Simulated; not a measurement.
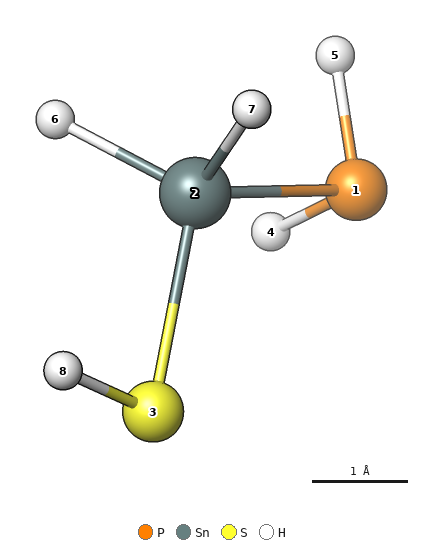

**Figure 1.** The input geometry (ball-and-stick view, seen at an oblique angle; atoms are numbered from 1 in the order of the input). Sticks mark near contacts. Bond lengths as drawn: H–P 1.42 to 1.48 Å, H–S 1.46 Å, H–Sn 1.76 to 1.78 Å, P–Sn 2.43 Å and S–Sn 2.41 Å.

Run report: SnPH5S, geometry relaxation

System: SnPH5S, SMILES [PH2][SnH2][SH].
Method: RKS PBE-D4/def2-SVP.

The geometry: force-field start. Figures and captions count atoms from 1; the log counts them from 0 in places.

## The program's output
```
Functional definition: PBE
  name "PBE"
  cite "Perdew, Burke & Ernzerhof, Phys. Rev. Lett. 77, 3865 (1996) doi:10.1103/PhysRevLett.77.3865"
  parent pbe
  parameter kappa = 0.804
  parameter beta = 0.06672455060314922
  exchange = pbe_x(kappa = kappa, mu = beta*pi^2/3)
  correlation = pbe_c(beta = beta)
993 factors; their error is unknown
mean field evaluation 1: about -26020.2430 eV, gradient 1.9e1 eV
mean field evaluation 2: about -26020.0065 eV, gradient 2.2e1 eV
mean field evaluation 4: about -26021.4164 eV, gradient 1.0e0 eV
mean field evaluation 8: about -26021.3936 eV, gradient 1.3e-2 eV
mean field -26021.39359129 eV, -956.2685765458 hartree, gradient 2.2e-5 eV, S^2 0.000000; 0 other end points of the search recorded, 0 dependent functions left out
the calculation of the forces begins
reference -26021.39362811 eV, -956.2685778988 hartree; 29, 29 occupied and 58, 58 virtual orbitals, 993 factors
relax step   1: F+E_penalty+E_count = -26021.59504072 eV  Δ(F+E_penalty+E_count) = +0.000e0 eV  max|allowed force component| = 1.432e0 eV/Å  Δτ_max = 0.0000 Å  (24 SCF iters, accepted)
these checks for a lower state are left out or cut short: starts, cluster_reference, orbital_swaps, neighbouring_geometries, increment
993 factors; their error is unknown
mean field evaluation 16: about -26021.4764 eV, gradient 1.2e1 eV
mean field -26021.56990736 eV, -956.2750560418 hartree, gradient 2.3e-5 eV, S^2 0.000000; 0 other end points of the search recorded, 0 dependent functions left out
[... from here on the field's lines of each further geometry are left out, up to the last ...]
relax step   2: F+E_penalty+E_count = -26021.76871445 eV  Δ(F+E_penalty+E_count) = -1.737e-1 eV  max|allowed force component| = 5.353e-1 eV/Å  Δτ_max = 0.1947 Å  (27 SCF iters, accepted)
relax step   3: F+E_penalty+E_count = -26021.82576438 eV  Δ(F+E_penalty+E_count) = -5.705e-2 eV  max|allowed force component| = 2.166e-1 eV/Å  Δτ_max = 0.0826 Å  (24 SCF iters, accepted)
relax step   4: F+E_penalty+E_count = -26021.83098471 eV  Δ(F+E_penalty+E_count) = -5.220e-3 eV  max|allowed force component| = 7.377e-2 eV/Å  Δτ_max = 0.0451 Å  (24 SCF iters, accepted)
relax step   5: F+E_penalty+E_count = -26021.83326185 eV  Δ(F+E_penalty+E_count) = -2.277e-3 eV  max|allowed force component| = 1.918e-2 eV/Å  Δτ_max = 0.0323 Å  (23 SCF iters, accepted)
relax step   6: F+E_penalty+E_count = -26021.83380605 eV  Δ(F+E_penalty+E_count) = -5.442e-4 eV  max|allowed force component| = 4.003e-2 eV/Å  Δτ_max = 0.0226 Å  (25 SCF iters, accepted)
relax step   7: F+E_penalty+E_count = -26021.83462117 eV  Δ(F+E_penalty+E_count) = -8.151e-4 eV  max|allowed force component| = 7.511e-3 eV/Å  Δτ_max = 0.0398 Å  (23 SCF iters, accepted)
relax step   8: F+E_penalty+E_count = -26021.83293365 eV  Δ(F+E_penalty+E_count) = +1.688e-3 eV  max|allowed force component| = 2.726e-1 eV/Å  Δτ_max = 0.0982 Å  (26 SCF iters, rejected (line search))
relax step   9: F+E_penalty+E_count = -26021.83517646 eV  Δ(F+E_penalty+E_count) = -5.553e-4 eV  max|allowed force component| = 3.456e-2 eV/Å  Δτ_max = 0.0416 Å  (24 SCF iters, accepted)
relax step  10: F+E_penalty+E_count = -26021.83431028 eV  Δ(F+E_penalty+E_count) = +8.662e-4 eV  max|allowed force component| = 2.184e-1 eV/Å  Δτ_max = 0.0625 Å  (27 SCF iters, rejected (line search))
relax step  11: F+E_penalty+E_count = -26021.83415714 eV  Δ(F+E_penalty+E_count) = +1.019e-3 eV  max|allowed force component| = 5.048e-2 eV/Å  Δτ_max = 0.0312 Å  (23 SCF iters, rejected (line search))
relax step  12: F+E_penalty+E_count = -26021.83547559 eV  Δ(F+E_penalty+E_count) = -2.991e-4 eV  max|allowed force component| = 2.028e-2 eV/Å  Δτ_max = 0.0156 Å  (24 SCF iters, accepted)
relax step  13: F+E_penalty+E_count = -26021.83590233 eV  Δ(F+E_penalty+E_count) = -4.267e-4 eV  max|allowed force component| = 8.326e-2 eV/Å  Δτ_max = 0.0488 Å  (23 SCF iters, accepted)
relax step  14: F+E_penalty+E_count = -26021.83600159 eV  Δ(F+E_penalty+E_count) = -9.926e-5 eV  max|allowed force component| = 6.383e-2 eV/Å  Δτ_max = 0.0116 Å  (24 SCF iters, accepted)
relax step  15: F+E_penalty+E_count = -26021.83599923 eV  Δ(F+E_penalty+E_count) = +2.362e-6 eV  max|allowed force component| = 3.279e-2 eV/Å  Δτ_max = 0.0125 Å  (25 SCF iters, rejected (line search))
the calculation of the forces begins
reference -26021.63694730 eV, -956.2775197143 hartree; 29, 29 occupied and 58, 58 virtual orbitals, 993 factors
relax step  16: F+E_penalty+E_count = -26021.83620940 eV  Δ(F+E_penalty+E_count) = -2.078e-4 eV  max|allowed force component| = 1.480e-2 eV/Å  Δτ_max = 0.0061 Å  (21 SCF iters, accepted)
```

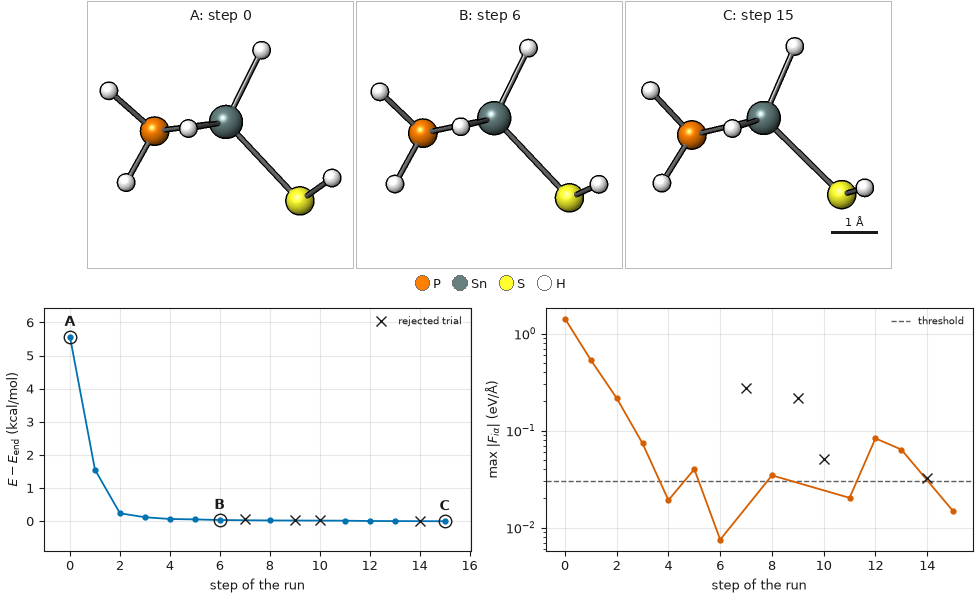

**Figure 2.** Frames of the relaxation (ball-and-stick view, seen at a tilt) above the curves, on which the letters mark them (the first geometry is step 0 here and step 1 in the log).

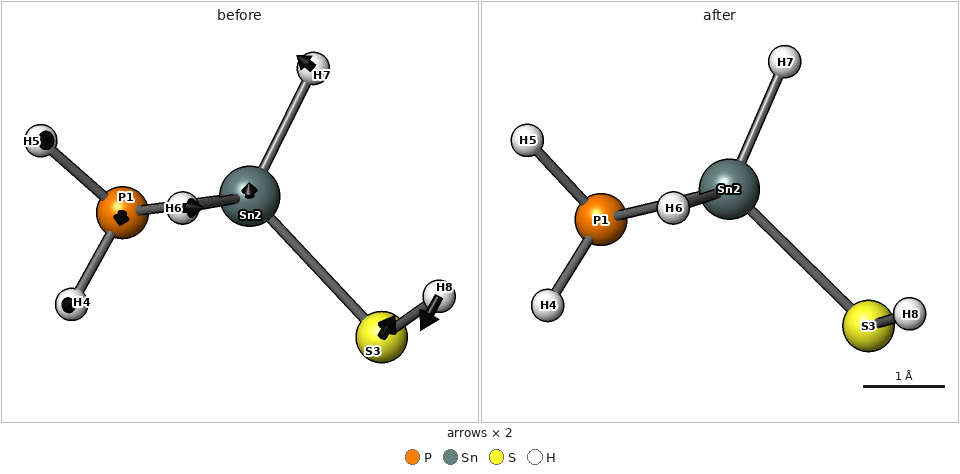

**Figure 3.** Before (left) and after (right) the relaxation, at one scale (ball-and-stick view, seen at a tilt). The black arrows give the displacements, magnified 2 times. Over 15 geometry steps the energy falls by 5.56 kcal/mol. The largest force component goes from 1.4 to 0.015 eV/Å. The line search rejected the trial steps at points 7, 9, 10, 14 (counted from 0) and went back. H8 moves most after the best rigid fit: 0.25 Å. Largest moves by element: H 0.25 Å, S 0.18 Å, P 0.10 Å, Sn 0.10 Å. Among the contacts that change: P1–Sn2 2.429 → 2.540 Å, S3–H8 1.465 → 1.364 Å, Sn2–H7 1.779 → 1.734 Å, Sn2–S3 2.412 → 2.453 Å. Among the angles that change: P1–Sn2–S3 108.2° → 103.4°, P1–Sn2–H6 110.1° → 114.7°, Sn2–P1–H5 95.4° → 91.2°. (Atoms are counted from 1 in the order of the input.)

```
993 factors; their error is unknown
mean field -26021.63690966 eV, -956.2775183311 hartree, gradient 1.1e-5 eV, S^2 0.000000; 1 other end points of the search recorded, 0 dependent functions left out
the calculation of the forces begins
reference -26021.63694730 eV, -956.2775197143 hartree; 29, 29 occupied and 58, 58 virtual orbitals, 993 factors
Total energy: -26021.83624704 eV, -956.2848438447 hartree
Atom 0 at    -1.153908     0.608054    -1.606741 Å, force    -0.003232     0.001965     0.007120 eV/Å
Atom 1 at     0.561246     0.068565     0.187458 Å, force     0.003917    -0.001365     0.000086 eV/Å
Atom 2 at     0.325437    -2.353995     0.491852 Å, force     0.009367    -0.003212     0.014800 eV/Å
Atom 3 at    -2.216107     0.658477    -0.632090 Å, force     0.002783    -0.000078    -0.002531 eV/Å
Atom 4 at    -0.893885     2.022429    -1.473165 Å, force    -0.001076     0.001060    -0.005081 eV/Å
Atom 5 at     0.284460     0.847368     1.713425 Å, force    -0.001163    -0.001959     0.000882 eV/Å
Atom 6 at     2.150421     0.447705    -0.393947 Å, force     0.000359     0.002326    -0.001060 eV/Å
Atom 7 at     1.034536    -2.355703     1.657307 Å, force    -0.010957     0.001262    -0.014215 eV/Å
Dipole moment:     0.073987     0.360821     0.219958 e Å
```

## Trajectory as extended XYZ (Å, eV, eV/Å), 16 frames, from step=1 to step=16
```
8
Properties=species:S:1:pos:R:3:forces:R:3 step=1 energy=-26021.59504
P    -1.0694    0.6577   -1.5796   -0.5239   0.8576  -1.2450
Sn    0.4875   -0.0002    0.1646    1.1692   0.6888   0.8651
S     0.1816   -2.3526    0.6011    1.3724  -0.3437   1.3330
H    -2.1946    0.6089   -0.7148   -0.3322  -0.0803   0.2923
H    -0.9204    2.1127   -1.3568    0.0930  -0.6837  -0.0073
H     0.1869    0.9302    1.6273    0.1189  -0.2037  -0.1237
H     2.1524    0.3074   -0.3802   -0.4653  -0.1280   0.1543
H     1.2682   -2.3212    1.5825   -1.4320  -0.1071  -1.2687
8
Properties=species:S:1:pos:R:3:forces:R:3 step=2 energy=-26021.76871
P    -1.1478    0.6374   -1.6868    0.5353   0.3278   0.4311
Sn    0.5142    0.1179    0.2153   -0.4106  -0.5031  -0.0644
S     0.1895   -2.2991    0.5981    0.5100   0.0818   0.4540
H    -2.2454    0.5741   -0.7635   -0.1373   0.0476   0.0823
H    -0.8860    2.0401   -1.3663   -0.2324  -0.2143  -0.2079
H     0.3339    0.9031    1.7521   -0.1066   0.1203  -0.0730
H     2.1130    0.3115   -0.3403    0.3634   0.1474  -0.1674
H     1.2207   -2.3422    1.5355   -0.5217  -0.0074  -0.4546
8
Properties=species:S:1:pos:R:3:forces:R:3 step=3 energy=-26021.82576
P    -1.1229    0.6640   -1.6520    0.1529   0.1735   0.0477
Sn    0.5224    0.0672    0.2014   -0.0467  -0.0576   0.0801
S     0.2158   -2.3352    0.6260    0.1680   0.0087   0.1401
H    -2.2378    0.6005   -0.7462   -0.0715   0.0059   0.0658
H    -0.9201    2.0813   -1.3839   -0.0449  -0.2166  -0.0468
H     0.2742    0.9193    1.6974   -0.0135   0.0124  -0.0499
H     2.1360    0.3255   -0.3594    0.0697   0.0361  -0.0372
H     1.2245   -2.3798    1.5607   -0.2140   0.0375  -0.1996
8
Properties=species:S:1:pos:R:3:forces:R:3 step=4 energy=-26021.83099
P    -1.1107    0.6486   -1.6349    0.0210   0.0738  -0.0170
Sn    0.5347    0.0618    0.2083   -0.0158   0.0322  -0.0061
S     0.1991   -2.3359    0.6084    0.0233   0.0611  -0.0089
H    -2.2293    0.5875   -0.7279   -0.0092  -0.0043   0.0296
H    -0.9168    2.0604   -1.3756   -0.0187  -0.0698  -0.0291
H     0.2690    0.9345    1.6873    0.0075  -0.0181  -0.0060
H     2.1505    0.3394   -0.3596   -0.0096  -0.0127   0.0103
H     1.1957   -2.3534    1.5381    0.0015  -0.0622   0.0271
8
Properties=species:S:1:pos:R:3:forces:R:3 step=5 energy=-26021.83326
P    -1.1156    0.6462   -1.6347   -0.0039  -0.0125   0.0080
Sn    0.5399    0.0716    0.2059    0.0090   0.0023  -0.0005
S     0.2114   -2.3293    0.5914   -0.0063   0.0192  -0.0127
H    -2.2262    0.5882   -0.7154    0.0088  -0.0024   0.0034
H    -0.9271    2.0571   -1.3914   -0.0011   0.0071  -0.0091
H     0.2774    0.9337    1.6899   -0.0044  -0.0040   0.0044
H     2.1569    0.3481   -0.3561   -0.0025   0.0043  -0.0045
H     1.1755   -2.3726    1.5544    0.0004  -0.0140   0.0111
8
Properties=species:S:1:pos:R:3:forces:R:3 step=6 energy=-26021.83381
P    -1.1167    0.6411   -1.6320   -0.0177  -0.0400   0.0127
Sn    0.5461    0.0782    0.2051    0.0191  -0.0038   0.0024
S     0.2150   -2.3237    0.5779    0.0011  -0.0052   0.0030
H    -2.2212    0.5847   -0.7043    0.0148   0.0003  -0.0089
H    -0.9324    2.0530   -1.4008    0.0040   0.0358  -0.0015
H     0.2820    0.9337    1.6922   -0.0049  -0.0005   0.0060
H     2.1624    0.3585   -0.3569   -0.0034   0.0071  -0.0050
H     1.1570   -2.3825    1.5630   -0.0131   0.0063  -0.0087
8
Properties=species:S:1:pos:R:3:forces:R:3 step=7 energy=-26021.83462
P    -1.1247    0.6297   -1.6241    0.0035  -0.0018   0.0033
Sn    0.5544    0.0786    0.2018   -0.0042  -0.0075  -0.0060
S     0.2349   -2.3288    0.5520    0.0069   0.0060   0.0008
H    -2.2157    0.5973   -0.6810   -0.0019   0.0024   0.0012
H    -0.9272    2.0463   -1.4227    0.0011  -0.0017  -0.0023
H     0.2817    0.9149    1.6981    0.0023  -0.0020   0.0048
H     2.1647    0.3821   -0.3647   -0.0008   0.0045  -0.0013
H     1.1242   -2.3772    1.5848   -0.0069   0.0002  -0.0005
8
Properties=species:S:1:pos:R:3:forces:R:3 step=8 energy=-26021.83293 accepted=F
P    -1.1447    0.6040   -1.6056    0.0106   0.1034   0.0152
Sn    0.5726    0.0788    0.1920   -0.0295  -0.0070  -0.0145
S     0.2875   -2.3410    0.4905    0.1977   0.0176   0.2726
H    -2.2066    0.6299   -0.6286    0.0118   0.0068  -0.0138
H    -0.9134    2.0287   -1.4716   -0.0158  -0.0991  -0.0050
H     0.2831    0.8702    1.7105    0.0176  -0.0113  -0.0081
H     2.1697    0.4389   -0.3836   -0.0181  -0.0065   0.0115
H     1.0440   -2.3668    1.6405   -0.1744  -0.0039  -0.2580
8
Properties=species:S:1:pos:R:3:forces:R:3 step=9 energy=-26021.83518
P    -1.1337    0.6183   -1.6163   -0.0002   0.0317   0.0043
Sn    0.5603    0.0772    0.1977   -0.0039   0.0015  -0.0045
S     0.2595   -2.3353    0.5274    0.0248   0.0042   0.0164
H    -2.2118    0.6156   -0.6578   -0.0022   0.0032  -0.0036
H    -0.9189    2.0382   -1.4471   -0.0002  -0.0346  -0.0018
H     0.2823    0.8920    1.7051    0.0057  -0.0031   0.0001
H     2.1640    0.4096   -0.3739   -0.0067  -0.0029   0.0038
H     1.0906   -2.3726    1.6089   -0.0174   0.0001  -0.0148
8
Properties=species:S:1:pos:R:3:forces:R:3 step=10 energy=-26021.83431 accepted=F
P    -1.1516    0.6026   -1.6063    0.0052   0.1043   0.0273
Sn    0.5646    0.0764    0.1909    0.0038  -0.0206   0.0031
S     0.3058   -2.3458    0.4882    0.1432   0.0072   0.2184
H    -2.2163    0.6467   -0.6321    0.0245   0.0028  -0.0162
H    -0.9005    2.0237   -1.4747   -0.0242  -0.0867  -0.0152
H     0.2870    0.8591    1.7161    0.0025  -0.0073  -0.0138
H     2.1605    0.4412   -0.3854   -0.0208   0.0035   0.0026
H     1.0428   -2.3610    1.6474   -0.1343  -0.0031  -0.2061
8
Properties=species:S:1:pos:R:3:forces:R:3 step=11 energy=-26021.83416 accepted=F
P    -1.1456    0.6135   -1.6173    0.0130   0.0272   0.0111
Sn    0.5511    0.0810    0.1946    0.0408  -0.0453   0.0505
S     0.2878   -2.3355    0.5144   -0.0068  -0.0446   0.0190
H    -2.2307    0.6336   -0.6672    0.0122   0.0002   0.0104
H    -0.9040    2.0278   -1.4499   -0.0197   0.0035  -0.0228
H     0.3030    0.8778    1.7167   -0.0319   0.0084  -0.0101
H     2.1530    0.4164   -0.3740    0.0092   0.0246  -0.0320
H     1.0776   -2.3717    1.6268   -0.0170   0.0262  -0.0261
8
Properties=species:S:1:pos:R:3:forces:R:3 step=12 energy=-26021.83548
P    -1.1380    0.6164   -1.6145   -0.0001   0.0192   0.0032
Sn    0.5599    0.0754    0.1959   -0.0015   0.0000  -0.0032
S     0.2727   -2.3393    0.5202    0.0166   0.0011   0.0111
H    -2.2138    0.6250   -0.6538   -0.0015   0.0025  -0.0015
H    -0.9132    2.0348   -1.4521   -0.0001  -0.0203  -0.0022
H     0.2832    0.8829    1.7073    0.0029  -0.0024   0.0008
H     2.1606    0.4168   -0.3778   -0.0040  -0.0008   0.0016
H     1.0808   -2.3691    1.6189   -0.0123   0.0006  -0.0097
8
Properties=species:S:1:pos:R:3:forces:R:3 step=13 energy=-26021.83590
P    -1.1509    0.6100   -1.6079   -0.0122   0.0032   0.0067
Sn    0.5603    0.0696    0.1899    0.0056   0.0015   0.0041
S     0.3138   -2.3518    0.4972    0.0554  -0.0004   0.0815
H    -2.2172    0.6548   -0.6369    0.0092   0.0008  -0.0067
H    -0.8983    2.0259   -1.4739    0.0021  -0.0058   0.0003
H     0.2846    0.8521    1.7146   -0.0006  -0.0021  -0.0028
H     2.1520    0.4419   -0.3900   -0.0033   0.0004   0.0001
H     1.0480   -2.3596    1.6511   -0.0560   0.0024  -0.0833
8
Properties=species:S:1:pos:R:3:forces:R:3 step=14 energy=-26021.83600
P    -1.1538    0.6074   -1.6073    0.0035   0.0064   0.0133
Sn    0.5608    0.0694    0.1883   -0.0035  -0.0103  -0.0063
S     0.3204   -2.3530    0.4919    0.0418   0.0052   0.0638
H    -2.2181    0.6564   -0.6345    0.0086   0.0014  -0.0030
H    -0.8915    2.0209   -1.4693   -0.0091   0.0049  -0.0105
H     0.2846    0.8495    1.7139   -0.0010  -0.0028  -0.0013
H     2.1510    0.4453   -0.3929   -0.0022   0.0030  -0.0006
H     1.0389   -2.3530    1.6540   -0.0381  -0.0078  -0.0554
8
Properties=species:S:1:pos:R:3:forces:R:3 step=15 energy=-26021.83600 accepted=F
P    -1.1551    0.6031   -1.6061   -0.0054   0.0328   0.0253
Sn    0.5647    0.0694    0.1863   -0.0187  -0.0131   0.0002
S     0.3287   -2.3535    0.4888    0.0240  -0.0009   0.0254
H    -2.2151    0.6662   -0.6296    0.0034  -0.0220  -0.0006
H    -0.8925    2.0172   -1.4733    0.0083   0.0016  -0.0252
H     0.2815    0.8387    1.7163    0.0086   0.0040  -0.0086
H     2.1517    0.4530   -0.3988   -0.0033   0.0026   0.0064
H     1.0284   -2.3512    1.6605   -0.0168  -0.0050  -0.0228
8
Properties=species:S:1:pos:R:3:forces:R:3 step=16 energy=-26021.83621
P    -1.1539    0.6081   -1.6067   -0.0032   0.0020   0.0071
Sn    0.5612    0.0686    0.1875    0.0039  -0.0014   0.0001
S     0.3254   -2.3540    0.4919    0.0094  -0.0032   0.0148
H    -2.2161    0.6585   -0.6321    0.0028  -0.0001  -0.0025
H    -0.8939    2.0224   -1.4732   -0.0011   0.0011  -0.0051
H     0.2845    0.8474    1.7134   -0.0012  -0.0020   0.0009
H     2.1504    0.4477   -0.3939    0.0004   0.0023  -0.0011
H     1.0345   -2.3557    1.6573   -0.0110   0.0013  -0.0142
```

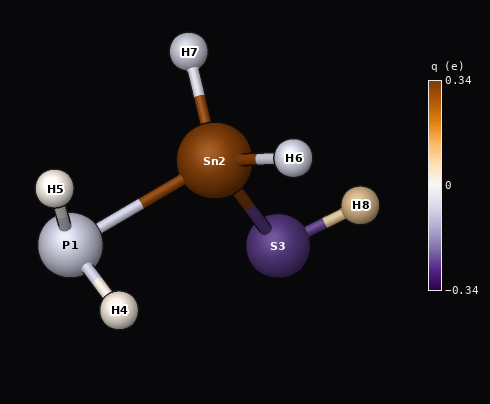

**Figure 4.** Mulliken charges, as the colour of each atom (ball-and-stick view, seen at a tilt; atoms are numbered from 1 in the order of the input). By element: P −0.08, Sn +0.32, S −0.25 and H −0.06 to +0.09 e.

This output came from the following input.

## The input
```yaml
crystal:
  periodic: [false, false, false]
  atoms:
    - {symbol: P, position_ang: [-1.069400, 0.657700, -1.579600]}
    - {symbol: Sn, position_ang: [0.487500, -0.000200, 0.164600]}
    - {symbol: S, position_ang: [0.181600, -2.352600, 0.601100]}
    - {symbol: H, position_ang: [-2.194600, 0.608900, -0.714800]}
    - {symbol: H, position_ang: [-0.920400, 2.112700, -1.356800]}
    - {symbol: H, position_ang: [0.186900, 0.930200, 1.627300]}
    - {symbol: H, position_ang: [2.152400, 0.307400, -0.380200]}
    - {symbol: H, position_ang: [1.268200, -2.321200, 1.582500]}
basis:
  gaussian: {orbitals: def2-SVP}
hamiltonian: {xc: pbe, dispersion: d4}
relax: {f_tol: 0.03, max_steps: 200}
```

Launch command:
```bash
dft run in.yaml --threads 2 --pin off --events-out ev --progress --plain --max-ram 4352MiB
```

## Key numbers

| quantity | value |
| --- | --- |
| outcome | converged |
| total energy | −26021.8362 eV |
| mean-field energy | −26021.6369 eV |
| dispersion energy | −0.1993 eV |
| SCF solution under orbital rotations | stable |
| largest force (length of the vector) at the end | 0.018 eV/Å |
| dipole moment | 2.06 D |
| hardware | 2 threads of AMD EPYC, 23 GiB of memory available, shared host |
| wall time | 18 s (CPU time 33 s) |
| peak memory | 0.15 GiB |
